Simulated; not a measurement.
# What other settings do to the phonons of GaN (F-43m)

Wanted: the effect of changed and faulty phonon settings on GaN (F-43m).

Method: DFT LDA, scalar-relativistic, plane waves, PAW; PAW set soft_1.

### 1. Starting point

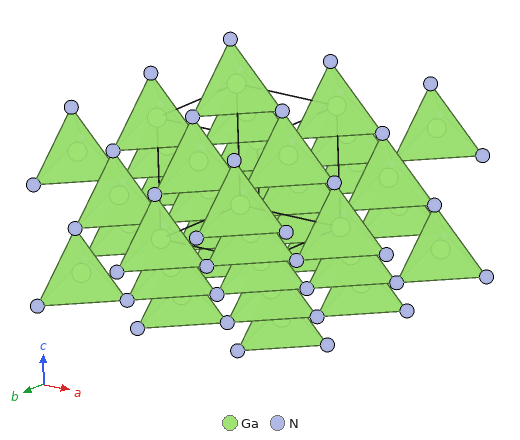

Start, viewed from a free direction; gallium green, nitrogen light blue. 2×2×1 cells are drawn. This picture shows the conventional cell, with its axes. Some periodic images of atoms are drawn too.

### 2. Modes at Γ

The cell comes from relaxations at this level that are not shown. The zone centre comes first: it holds the modes that light can see, as far as symmetry allows. The response to a homogeneous field gives the Born charges and the dielectric tensor, and its change with displacement the Raman tensors.

input.yaml

```yaml
crystal:
  lattice:
    - [0.0, 2.2276025128, 2.2276025128]
    - [2.2276025128, 0.0, 2.2276025128]
    - [2.2276025128, 2.2276025128, 0.0]
  atoms:
    - { symbol: Ga, position: [0.0, 0.0, 0.0] }
    - { symbol: "N", position: [0.75, 0.75, 0.75] }
kpoints:
  mp_grid: { grid: [12, 12, 12] }
hamiltonian:
  xc: lda
  pseudopotentials: { kind: paw, paw: { folder: soft_1 }, xc_functional: pbe }
scf:
  occupations: { method: fixed }
output:
  eigenvalues: true
phonons:
  method: dfpt
  dielectric: true
  rigid_motions: translations
  raman: true
```

On the command line:

```console
$ dft run input.yaml --threads 4 --pin off --max-ram 10240MiB --backend cpu --events-out ev --progress --plain --runs-dir out
```

Numbers of over 12 decimals in the logs are rounded to 6 here.

Output:

```text
Engine: dft, x86_64-unknown-linux-gnu
Pseudopotentials: kind: paw
Pseudopotential: Ga, paw, valence charge 13, recommended cutoff 420 eV (normal), soft_1/Ga.paw
Pseudopotential: N, paw, valence charge 5, recommended cutoff 420 eV (normal), soft_1/N.paw
Functional definition: SPW92
  exchange = slater_x
  correlation = pw_c
Crystal: 2 atoms, lattice volume = 22.108 Å³
Basis set: ecut = 420 eV, 411 PW (Γ), exchange–correlation on 48×48×48 points (8 copies of the dense FFT grid, shifted against one another)
Bands: 13, of which v1, the nominal top of the filled ones, is band 9 counted from 1 (8 counted from 0)
Symmetry: 24 space group operations
k-points: 280 of 1728 (irreducible under 4 space group operations, time reversal used)
Non-local potential: Ga, projectors of the file, l = 0: 2, l = 1: 2, l = 2: 3, l = 3: 1
Non-local potential: N, projectors of the file, l = 0: 2, l = 1: 2, l = 2: 1
PAW form: soft (Blöchl's): semilocal exchange-correlation on the pseudo side does not see the compensation charge
PAW frozen core: Ga, regenerated for the run's functional, and the local potential with it (the file was generated under x = pbe(κ = 0.804, μ = 0.219515), c = pbe(β = 0.066725))
PAW frozen core: N, regenerated for the run's functional, and the local potential with it (the file was generated under x = pbe(κ = 0.804, μ = 0.219515), c = pbe(β = 0.066725))
PAW one-centre angular grid: Ga, 590 points (default); XC on 64 Gauss nodes
PAW one-centre angular grid: N, 110 points (default); XC on 64 Gauss nodes
Initial density: superposition of atomic densities (chi_scale 0.1, normalization cell, long waves kept (reshape's long-wave potential 0.00 eV rms))
Initial wavefunctions: pseudopotential atomic-orbital guess
Functional: x = slater, c = lda
SCF iter   1: F=—  HF=-4082.731356 eV  |F-HF|=—  |Δ(HF+E_count)|=         —  Δρ=1.07e-1  dr2=2.22e0  ethr=3.10e-3  ⟨swp⟩=4.0  Hψ=16111  notcnv=0  defer=370
preconditioner: auto → none  [insulator: Δε(μ)=2.844 eV  Ē_g=19.318 eV  n_scr=8 (ndim 8)  ℏωp=33.5 eV  f_vac=0.000  ε∞_Penn≈4.0]
SCF iter   2: F=—  HF=-4082.215355 eV  |F-HF|=—  |Δ(HF+E_count)|=   5.16e-1  Δρ=5.88e-2  dr2=4.71e-1  ethr=3.10e-3  ⟨swp⟩=2.1  Hψ=8718  notcnv=0  defer=85
SCF iter   3: F=—  HF=-4082.098833 eV  |F-HF|=—  |Δ(HF+E_count)|=   1.17e-1  Δρ=1.90e-2  dr2=3.99e-2  ethr=2.62e-3  ⟨swp⟩=2.0  Hψ=5118  notcnv=0  defer=558
SCF iter   4: F=—  HF=-4082.090621 eV  |F-HF|=—  |Δ(HF+E_count)|=   8.21e-3  Δρ=7.72e-3  dr2=5.67e-3  ethr=2.22e-4  ⟨swp⟩=2.0  Hψ=7093  notcnv=0  defer=558
SCF iter   5: F=—  HF=-4082.087862 eV  |F-HF|=—  |Δ(HF+E_count)|=   2.76e-3  Δρ=8.67e-4  dr2=4.62e-5  ethr=3.15e-5  ⟨swp⟩=2.0  Hψ=6635  notcnv=0  defer=558
SCF iter   6: F=—  HF=-4082.087849 eV  |F-HF|=—  |Δ(HF+E_count)|=   1.25e-5  Δρ=1.30e-4  dr2=1.72e-6  ethr=2.57e-7  ⟨swp⟩=2.0  Hψ=5384  notcnv=0  defer=28
SCF iter   7: F=—  HF=-4082.087849 eV  |F-HF|=—  |Δ(HF+E_count)|=   4.83e-7  Δρ=1.20e-5  dr2=1.45e-8  ethr=9.58e-9  ⟨swp⟩=2.3  Hψ=5003  notcnv=0
SCF iter   8: F=-4082.087849 eV  HF=-4082.087849 eV  |F-HF|=6.55e-11  |Δ(HF+E_count)|=   1.81e-9  Δρ=7.53e-7  dr2=7.51e-11  ethr=1.00e-12  ⟨swp⟩=5.6  Hψ=22421  notcnv=0
SCF 1 converged in 8 iterations: F = -4082.087849 eV  dr2 = 7.51e-11
  greatest PAW one-centre occupation: 0.996 electrons in one spin orbital (limit 2), on the Ga atom at site 0 (counted from 0), in its partial waves of l = 2
NSCF: frozen V_eff on 1 k-points
DFPT response loops at Γ: preconditioner auto → none (the input reference at scf.mixing.eps_inf says where Resta's filter doesn't serve); β = 0.50; Broyden in place of MSR1
── the response to a field inside a basis, on 12×12×12 k-points: an SCF that follows is theirs, and a resumed run solves both again ──
Bands: 10, of which v1, the nominal top of the filled ones, is band 9 counted from 1 (8 counted from 0)
k-points: 182
Initial density: handed on by an earlier stage of this run
Initial wavefunctions: pseudopotential atomic-orbital guess (no wavefunctions were taken with the density)
Eigensolver: Dense (182 Hₖ)
SCF iter   1: F=—  HF=-4082.089785 eV  |F-HF|=—  |Δ(HF+E_count)|=         —  Δρ=4.95e-4  dr2=9.42e-6  ethr=1.00e-1
preconditioner: auto → none  [insulator: Δε(μ)=2.015 eV  Ē_g=15.411 eV  n_scr=8 (ndim 8)  ℏωp=33.5 eV  f_vac=0.000  ε∞_Penn≈5.7]
SCF iter   2: F=—  HF=-4082.089784 eV  |F-HF|=—  |Δ(HF+E_count)|=   1.14e-6  Δρ=2.71e-4  dr2=4.47e-6  ethr=5.23e-8
SCF iter   3: F=—  HF=-4082.089785 eV  |F-HF|=—  |Δ(HF+E_count)|=   1.10e-6  Δρ=1.11e-4  dr2=2.33e-6  ethr=2.48e-8
SCF iter   4: F=—  HF=-4082.089784 eV  |F-HF|=—  |Δ(HF+E_count)|=   1.03e-6  Δρ=1.33e-5  dr2=1.49e-8  ethr=1.30e-8
SCF iter   5: F=—  HF=-4082.089784 eV  |F-HF|=—  |Δ(HF+E_count)|=  9.75e-10  Δρ=5.05e-6  dr2=1.54e-9  ethr=8.25e-11
SCF iter   6: F=-4082.089784 eV  HF=-4082.089784 eV  |F-HF|=4.55e-13  |Δ(HF+E_count)|=  9.28e-11  Δρ=4.94e-7  dr2=1.48e-11  ethr=8.57e-12
SCF 1 converged in 6 iterations: F = -4082.089784 eV  dr2 = 1.48e-11
DFPT response loops at Γ: mixed as the last ones told, above
DFPT response loops at Γ: mixed as the last ones told, above
SCF converged after 8 iterations
Free energy (F): -4082.087849 eV
Harris-Foulkes:  -4082.087849 eV  (|F-HF|=6.55e-11)
Internal energy: -4082.087849 eV  (E = F + TS)
E sigma→0 (E₀):  -4082.087849 eV
Fermi energy:    9.805448 eV
--- Per-component energies (eV) ---
  E_band       = -4.800942
  E_kinetic    = 241.784279
  E_local      = -1390.187827  (includes V_loc(G=0)·N_el)
  E_nonlocal   = -51.791384
  E_hartree    = 883.351284
  E_xc         = -121.845973
  E_vxc        = -131.438458  (∫ρ·V_xc dr)
  E_paw        = -2039.316926  (= ΣΔE_a)
  E_vpaw       = -439.870965  (= ΣTr[D̂ρ^β])
  E_aug_tail   = 0.000639  (compensation charges beyond the density's cutoff)
  E_ewald      = -1605.890464
  E_core_change = 1.808525  (= ΣΔE_core)
  E_smearing   = -0.000000  (= −TS)
  E_closure    = 0.000000  (closes the sum)
  Σ components = -4082.087849   (vs F -4082.087849, Δ=0.00e0)
--- Band table (eV; the first three rows and the last of 280) ---
  k-point 0: bands = [... 5 lower, -3.4683, 9.8054, 9.8054, 9.8054, 11.7667, 20.1474, 20.1474, 20.1474]
  k-point 1: bands = [... 5 lower, -3.4695, 8.9955, 9.7252, 9.7252, 12.3903, 19.7771, 20.2706, 20.2706]
  k-point 2: bands = [... 5 lower, -3.4701, 7.5114, 9.5173, 9.5173, 13.3165, 19.0935, 20.5188, 20.5188]
  k-point 279: bands = [... 5 lower, -1.2721, 3.8936, 5.9120, 5.9422, 15.9946, 18.3826, 20.2309, 20.8609]
--- Phonons (Γ-DFPT): 2 representative perturbations + reference, on 280 of 1728 k-points (Σ response iterations 6) ---
  k mesh reduced under 4 symmetry operations, with k and −k counted as one. Each operation leaves every solved perturbation unchanged. A smaller set is not considered because the run solves the response to a homogeneous field
  ASR residual: 3.851e-4 → 0.000e0 eV/Å²; symmetrization residual: 1.094e-6 eV/Å²
  ASR residual per site (eV/Å²): 3.48e-4 3.85e-4
  Γ frequencies (cm⁻¹): 0.00 0.00 0.00 552.51 552.51 552.51
  ε∞ (high-frequency dielectric tensor):
        5.757653     0.000000     0.000000
        0.000000     5.757653     0.000000
        0.000000     0.000000     5.757653
  ε⁰ (static dielectric tensor: ions relaxed, cell fixed):
       10.088373     0.000000     0.000000
        0.000000    10.088373     0.000000
        0.000000     0.000000    10.088373
  ε⁰ − ε∞ (ionic part):
        4.330720     0.000000     0.000000
        0.000000     4.330720     0.000000
        0.000000     0.000000     4.330720
  softest optical mode at Γ: 552.51 cm⁻¹; the repairs (sum rule, projections) moved no ω² at Γ by more than (2.76 cm⁻¹)²
  Born effective charges Z* (e; rows j = field, columns β = displacement):
    site 0:
         2.63211   -0.00000   -0.00000
         0.00000    2.63211    0.00000
         0.00000    0.00000    2.63211
    site 1:
        -2.63211    0.00000    0.00000
        -0.00000   -2.63211   -0.00000
        -0.00000   -0.00000   -2.63211
  Z* charge neutrality: 5.258e-4 e pre-enforcement
  solved inside a basis spanned on kpoints, on 12×12×12 k-points transformed towards the longest dipole: ε∞ is read to err by 1.5e-2, Z* by 1.4e-2 e (field_mesh: kpoints solves on kpoints); Z* is corrected for what the basis lacks
  Raman tensors (in the event stream and the table raman_tensors.tsv): an entry may err by 2.4e-3 Å², one of the second-order susceptibility by 9.9e-3 pm/V (basis, points and sum rule); their sum over the sites missed zero by 1.063e-5 Å² ahead of its enforcement
  optical modes at Γ without the LO–TO term, one row a degenerate level:
      ω (cm⁻¹)  modes    IR ((D/Å)²/amu)  static Raman (Å⁴/amu)  depolarisation
        552.51      3            41.1103                26.6688           0.750
  optical modes at Γ + LO–TO along q̂ = [1.0000, 0.0000, 0.0000]:
      ω (cm⁻¹)  modes    IR ((D/Å)²/amu)  static Raman (Å⁴/amu)  depolarisation
        552.51      2            27.4068                17.7792           0.750
        731.36      1            13.7034                19.8597           0.750
  optical modes at Γ + LO–TO along q̂ = [0.0000, 1.0000, 0.0000]:
      ω (cm⁻¹)  modes    IR ((D/Å)²/amu)  static Raman (Å⁴/amu)  depolarisation
        552.51      2            27.4068                17.7792           0.750
        731.36      1            13.7034                19.8597           0.750
  optical modes at Γ + LO–TO along q̂ = [0.0000, 0.0000, 1.0000]:
      ω (cm⁻¹)  modes    IR ((D/Å)²/amu)  static Raman (Å⁴/amu)  depolarisation
        552.51      2            27.4068                17.7792           0.750
        731.36      1            13.7034                19.8597           0.750
```

Elapsed: 56 s, on 4 threads of Intel Xeon Platinum 8488C (Sapphire Rapids), shared host; peak memory 1.1 GiB; 3.5 min of CPU time.

In the SCF lines HF is the Harris–Foulkes energy and dr2 the Hartree energy of the density residual, in eV; the loop may stop once dr2 is under the threshold and the program's other checks hold. Hψ counts applications of the Hamiltonian.

This step gave:

```
gap on the k-mesh                                       : 1.961 eV
volume per atom                                         : 11.05 Å³
sum-rule residual before enforcement                    : 3.85e-4 eV/Å²
miss of the charge sum rule                             : 5.26e-4 e
estimated error of the dielectric tensor                : 0.01516
estimated error of the Born charges                     : 0.01372 e
point group                                             : -43m
highest optical mode at the zone centre (no LO-TO term) : 552.5 cm⁻¹
lowest optical zone-centre mode                         : 552.5 cm⁻¹
mean high-frequency dielectric constant                 : 5.758
largest Born charge (third of the trace)                : 2.632 e
mean static dielectric constant                         : 10.09
top of the zone-centre spectrum with the field          : 731.4 cm⁻¹
```

Without the LO-TO term. Patterns of degenerate modes are one choice out of their space. Modes at Γ, with each element's share of the kinetic energy:

```
mode  frequency (cm⁻¹)  symmetry  Ga %  N %
   1               0.0  acoustic    83   17
   2               0.0  acoustic    83   17
   3               0.0  acoustic    83   17
   4             552.5        T2    17   83
   5             552.5        T2    17   83
   6             552.5        T2    17   83
```

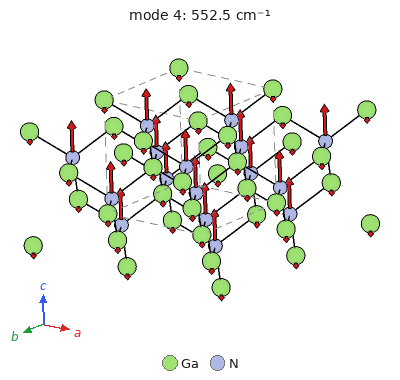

Displacement patterns of mode 4 at Γ; arrows are exaggerated. Bonds to atoms that aren't drawn are left out. 2×2×1 conventional cells are drawn. Some periodic images of atoms are drawn too.

Before it was imposed, the acoustic sum rule was missed by 3.9e-4 eV/Å² and the charge sum rule by 5.3e-4 e. Small misses are needed for a sound result but don't prove that mesh and cutoff are converged. The lowest optical mode is real, 553 cm⁻¹.

### 3. Phonons on a q mesh

Stability and thermal properties need the whole zone. Linear response on a 4×4×4 q mesh gives force constants as far as a supercell of that size would, and the tensors from the zone-centre run are typed in so that the long-range dipole term is interpolated apart.

input.yaml, the sections that differ from step 2:

```yaml
phonons:
  method: dfpt
  qmesh: [4, 4, 4]
  temperatures: { t_max: 1000, t_step: 50 }
  qpath:
    path:
      - [[0.0, 0.0, 0.0], [-0.5, -0.5, 0.0], [-0.375, -0.375, 0.25]]
      - [[-0.375, 0.0, 0.375], [0.0, 0.0, 0.0], [0.0, 0.0, 0.5], [-0.5, -0.25, 0.25], [-0.5, -0.5, 0.0]]
    npoints: 10
  non_analytic_term:
    high_frequency_dielectric_tensor: [[5.7577, 0.0, 0.0], [0.0, 5.7577, 0.0], [0.0, 0.0, 5.7577]]
    born_effective_charges:
      - { species: Ga, tensor: [[2.6321, 0.0, 0.0], [0.0, 2.6321, 0.0], [0.0, 0.0, 2.6321]] }
      - { species: "N", tensor: [[-2.6321, 0.0, 0.0], [0.0, -2.6321, 0.0], [0.0, 0.0, -2.6321]] }
    source: "zone-centre run at this cell"
# crystal, kpoints, hamiltonian, scf, output: as in step 2
```

Output:

```text
Warning: phonons: the dynamical matrix that this run interpolates holds no multipole term above the dipole-dipole one, and a site of this crystal is no centre of inversion, so its interpolated transverse optical and acoustic branches and sound speeds can stay off near Gamma, and the density of states and the thermodynamics with them. What a run solves at a wave vector of phonons.qpoints, Gamma apart, where the deck admits one, is free of this, and under fd what a larger phonons.supercell samples
[...]
Crystal: 2 atoms, lattice volume = 22.108 Å³
Basis set: ecut = 420 eV, 411 PW (Γ), exchange–correlation on 48×48×48 points (8 copies of the dense FFT grid, shifted against one another)
Bands: 13, of which v1, the nominal top of the filled ones, is band 9 counted from 1 (8 counted from 0)
Symmetry: 24 space group operations
k-points: 72 of 1728 (time reversal used)
[...]
SCF iter   1: F=—  HF=-4082.731356 eV  |F-HF|=—  |Δ(HF+E_count)|=         —  Δρ=1.07e-1  dr2=2.22e0  ethr=3.10e-3  ⟨swp⟩=4.0  Hψ=4138  notcnv=0  defer=90
[...]
SCF iter   9: F=-4082.087849 eV  HF=-4082.087849 eV  |F-HF|=9.09e-13  |Δ(HF+E_count)|=  1.55e-11  Δρ=4.64e-8  dr2=1.84e-13  ethr=1.00e-12  ⟨swp⟩=6.1  Hψ=4873  notcnv=0
SCF 1 converged in 9 iterations: F = -4082.087849 eV  dr2 = 1.84e-13
[...]
NSCF: frozen V_eff on 72 k-points
[...]
DFPT response loops at q = (0, 0, 0) (fractional): preconditioner auto → none (the input reference at scf.mixing.eps_inf says where Resta's filter doesn't serve); β = 0.50; Broyden in place of MSR1
[...]
SCF converged after 9 iterations
Free energy (F): -4082.087849 eV
[...]
Internal energy: -4082.087849 eV  (E = F + TS)
E sigma→0 (E₀):  -4082.087849 eV
Fermi energy:    9.805453 eV
[...]
--- Band table (eV; the first three rows and the last of 72) ---
  k-point 0: bands = [... 5 lower, -3.4683, 9.8055, 9.8055, 9.8055, 11.7667, 20.1474, 20.1474, 20.1474]
  k-point 1: bands = [... 5 lower, -3.4695, 8.9955, 9.7253, 9.7253, 12.3903, 19.7771, 20.2706, 20.2706]
  k-point 2: bands = [... 5 lower, -3.4701, 7.5114, 9.5173, 9.5173, 13.3165, 19.0935, 20.5188, 20.5188]
  k-point 71: bands = [... 5 lower, -1.2721, 3.8936, 5.9120, 5.9422, 15.9946, 18.3826, 20.2309, 20.8609]
--- Phonons (Γ-DFPT): 2 representative perturbations + reference (Σ response iterations 6) ---
  ASR residual: 4.227e-5 → 0.000e0 eV/Å²; symmetrization residual: 9.842e-7 eV/Å²
  ASR residual per site (eV/Å²): 4.23e-5 1.04e-5
  Γ frequencies (cm⁻¹): 0.00 0.00 0.00 552.51 552.51 552.51
--- Phonons (arbitrary-q DFPT): 8 irreducible q on the 4×4×4 mesh ---
  q = [0.0000, 0.0000, 0.0000] (star 1, of the zone-centre solve; hermiticity 1.50e-7, symmetrization 1.99e-12): -0.00 -0.00 0.00 552.51 552.51 552.51
  q = [0.0000, 0.0000, 0.2500] (star 8, 2 solved perturbations on 936 of 1728 k-point pairs; hermiticity 1.28e-7, symmetrization 7.03e-13): 104.40 104.40 240.15 566.76 566.76 716.16
[...]
q = [0.0000, 0.2500, 0.2500] (star 6, 4 solved perturbations in 1608 linear systems a pass and spin channel, the states on 510 of 1728 k-point pairs; hermiticity 1.53e-7, symmetrization 1.48e-13): 150.05 150.05 235.04 589.81 589.81 715.23
[...]
sum rule: each row above includes the acoustic sum rule's correction from the zone centre's row sums; it moved no ω² by more than (0.45 cm⁻¹)²
  mesh force constants: q→R imaginary residual 4.32e-18; ASR residual 4.227e-5 → 0.000e0 eV/Å²; symmetrization residual 1.066e-14 eV/Å²
  interpolated dispersion: 63 rows × 6 modes
  density of states and harmonic sums: on the 24×24×24 q-mesh, interpolated from the force constants of a 4×4×4 supercell (with the dipole–dipole term of supplied tensors)
  largest difference from the sums on the solved wave vectors: F 8.66e-3 eV, S 1.27e-5 and C_V 3.97e-6 eV/K
  zero-point energy: 0.157479 eV/cell   skipped modes (ω ≤ 0): 3   left out of the sums: 3.62e-5 of the cell's modes: C_V's classical limit lies that fraction below 3 k_B per atom; for a crystal, a wire or a layer, F and S can be off by more, and a phonons.interpolated_qmesh denser along its periods is the remedy for the sampling
```

It took 1.9 min on 4 threads; peak memory 1.6 GiB.

Numbers from this step:

```
sum-rule residual before enforcement                       : 4.23e-5 eV/Å²
lowest frequency on the path                               : 0 cm⁻¹
highest frequency on the path or at a solved wavevector    : 731.4 cm⁻¹
mean frequency                                             : 423.4 cm⁻¹
Debye temperature (second moment)                          : 886 K
logarithmic mean frequency                                 : 356.2 cm⁻¹
lowest mode on the q mesh (acoustic modes at Γ apart)      : 104.4 cm⁻¹
zero-point energy per atom                                 : 78.74 meV
heat capacity at 300 K                                     : 17.46 J/(mol atoms K)
vibrational entropy at 300 K                               : 16.08 J/(mol atoms K)
edges of the widest gap between branches, on path and mesh : 346.7, 552.5 cm⁻¹
```

Frequencies (cm⁻¹) solved at each irreducible wavevector; negative means imaginary. Frequencies by wavevector, by row:

```
q in reciprocal lattice units  star  mode 1  mode 2  mode 3  mode 4  mode 5  mode 6
                        0 0 0     1       0       0       0   552.5   552.5   552.5
                     0 0 0.25     8   104.4   104.4   240.2   566.8   566.8   716.2
                     0 0 -0.5     4   137.5   137.5   341.2   576.5   576.5   698.1
                  0 0.25 0.25     6   150.1   150.1     235   589.8   589.8   715.2
                  0 0.25 -0.5    24   173.5   215.5   309.2   598.8   629.6   691.4
                 0 0.25 -0.25    12   148.4   215.4   284.8   579.6   630.8   696.3
                  0 -0.5 -0.5     3   193.3   193.3   346.7   615.8   615.8   688.6
              0.25 -0.5 -0.25     6   211.1     245   301.8   627.5   638.2   681.7
```

Symmetry leaves 8 wavevectors to solve. The lowest mode among them, the acoustic zeros apart, lies at q = (0, 0, 0.25) and is real, 104 cm⁻¹.

[end of part 1 of 3]

[Logs are printed without paths, hosts, clocks, repeated set-up lines and the standing remarks that a program may print on its own settings, such as how far it seeks lower states.]

[Hosts, paths, dates, database ids (printed as entryN), source tags and the programs' standing remarks are cut or masked in the printed files.]
